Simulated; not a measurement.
# CCSD/aug-cc-pVTZ run of CO (SMILES [C-]#[O+])

What is the vertical ionisation energy of CO at CCSD/aug-cc-pVTZ? 

The results are computed with an electronic-structure code.

38 further runs of the same task are left out: 38 set aside as unsound or not needed.

**What was measured.**

From NIST CCCBDB, for the gas: vertical ionisation energy 14.01 eV.

The runs below are set against these values where they give the same quantity.

## 1. The molecule

The species is CO (2 atoms), meant as a singlet with charge 0. As SMILES, `[C-]#[O+]`. The coordinates come from a PBE0-D4/def2-TZVP relaxation.

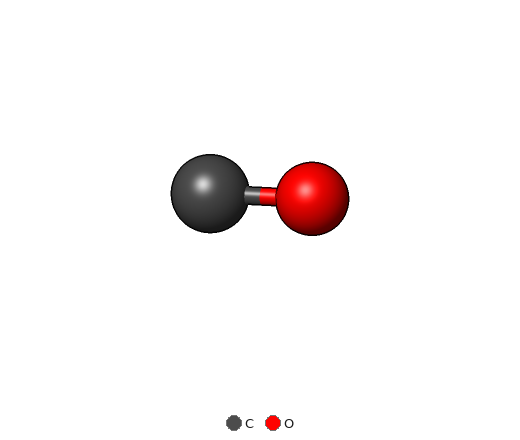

Viewed from a chosen angle; carbon dark grey, oxygen red.

## 2. A single-point energy at CCSD/aug-cc-pVTZ

File job.yaml:

```yaml
crystal:
  periodic: [false, false, false]
  atoms:
    - symbol: C
      position_ang: [0.479900, -0.155100, 0.247200]
    - symbol: O
      position_ang: [-0.479900, 0.155100, -0.247200]
basis:
  gaussian:
    orbitals: aug-cc-pVTZ
correlation:
  method: ccsd
  frozen_orbitals: {C: 1, O: 1}
scf:
  omitted_lower_state_checks: [cluster_reference, increment]
accuracy: high
```

The run is started by

```sh
$ dft run job.yaml --threads 1 --pin off --max-ram 3480MiB --events-out events.jsonl --progress --plain --runs-dir runs
```

The program printed, cut to the lines that bear on the results:

```text
Warning: RAYON_NUM_THREADS=1 ignored (pool sized by the plan → 1); use --threads N
Functional definition: HF
  name "HF"
[...]
1246 factors; integrals over basis functions are off by at most 3.0e-9 eV
[...]
mean field -3068.95404055 eV, -112.7819807785 hartree, gradient 2.2e-8 eV, S^2 0.000000; 0 other end points of the search recorded, 0 dependent functions left out
2 core orbitals not correlated: weight in the atoms' cores, before any rotation towards them, 1.000 or more for the frozen orbitals, at most 0.000 for the correlated occupied ones
reference -3068.95404055 eV, -112.7819807785 hartree; 5, 5 occupied and 85, 85 virtual orbitals, 1246 factors
second order -9.79358141 eV of doubles, -0.00000000 eV of singles
cycle   1  -9.46436599 eV  change    3.3e-1 eV  update   9.1e-2
[...]
cycle  19  -9.86334935 eV  change  -7.9e-10 eV  update  9.5e-10
Total energy: -3078.81738990 eV, -113.1444521814 hartree
Checks for a lower state left out: cluster_reference, increment
```

It took 3 s on 1 thread of Arm Neoverse V2, shared host; peak memory 0.44 GiB.

## 3. The doublet cation

File in.yaml:

```yaml
crystal:
  periodic: [false, false, false]
  atoms:
    - {symbol: C, position_ang: [0.479900, -0.155100, 0.247200]}
    - {symbol: O, position_ang: [-0.479900, 0.155100, -0.247200]}
basis:
  gaussian:
    orbitals: aug-cc-pVTZ
total_charge: 1
magnetization:
  spin_polarized: true
  initial_magnetization: 1
correlation:
  method: ccsd
  frozen_orbitals: {C: 1, O: 1}
accuracy: high
scf:
  omitted_lower_state_checks: [cluster_reference, increment]
```

The run is started by

```sh
$ dft run in.yaml --threads 1 --pin off --max-ram 3480MiB --events-out events.jsonl --progress --plain --runs-dir runs
```

The program printed, cut to the lines that bear on the results:

```text
Warning: RAYON_NUM_THREADS=1 ignored (pool sized by the plan → 1); use --threads N
[... 2 set-up lines as earlier in the session ...]
[...]
1246 factors; integrals over basis functions are off by at most 3.0e-9 eV
[...]
mean field -3055.88911342 eV, -112.3018535622 hartree, gradient 1.4e-8 eV, S^2 0.991127; 0 other end points of the search recorded, 0 dependent functions left out
2 core orbitals not correlated: weight in the atoms' cores, before any rotation towards them, 1.000 or more for the frozen orbitals, at most 0.000 for the correlated occupied ones
reference -3055.88911342 eV, -112.3018535622 hartree; 5, 4 occupied and 85, 86 virtual orbitals, 1246 factors
second order -8.54598649 eV of doubles, -0.00000000 eV of singles
cycle   1  -8.26239337 eV  change    2.8e-1 eV  update   1.0e-1
[...]
cycle  26  -8.98159460 eV  change  -7.1e-11 eV  update  5.1e-10
Total energy: -3064.87070802 eV, -112.6319210757 hartree
Checks for a lower state left out: cluster_reference, increment
```

It took 8.7 s on 1 thread of Arm Neoverse V2, shared host; peak memory 0.73 GiB.

## 4. Outcome

Level: CCSD/aug-cc-pVTZ, 2 core orbitals frozen.

| quantity | value |
| --- | --- |
| singlet CO: total energy | -113.14445 Eh |
| singlet CO: correlation energy (2 core orbitals frozen) | -362.5 mEh |
| singlet CO: T1 diagnostic | 0.018 |
| doublet cation: total energy | -112.63192 Eh |
| doublet cation: correlation energy (2 core orbitals frozen) | -330.1 mEh |
| doublet cation: ⟨S²⟩ of the reference determinant | 0.991 |
| doublet cation: T1 diagnostic | 0.056 |
| vertical ionisation energy (to the doublet cation) | 13.947 eV |

In words: Removing an electron at fixed nuclei costs 13.95 eV (322 kcal/mol). The measured vertical value is 14.01 eV (NIST CCCBDB): this level is 0.06 eV (0.5 %) too low. ⟨S²⟩ (doublet cation) is 0.99 where a pure doublet has 0.75: the reference is spin-contaminated. The T1 diagnostic (doublet cation) of 0.056 is above the customary mark for such species, so a single reference may not serve.
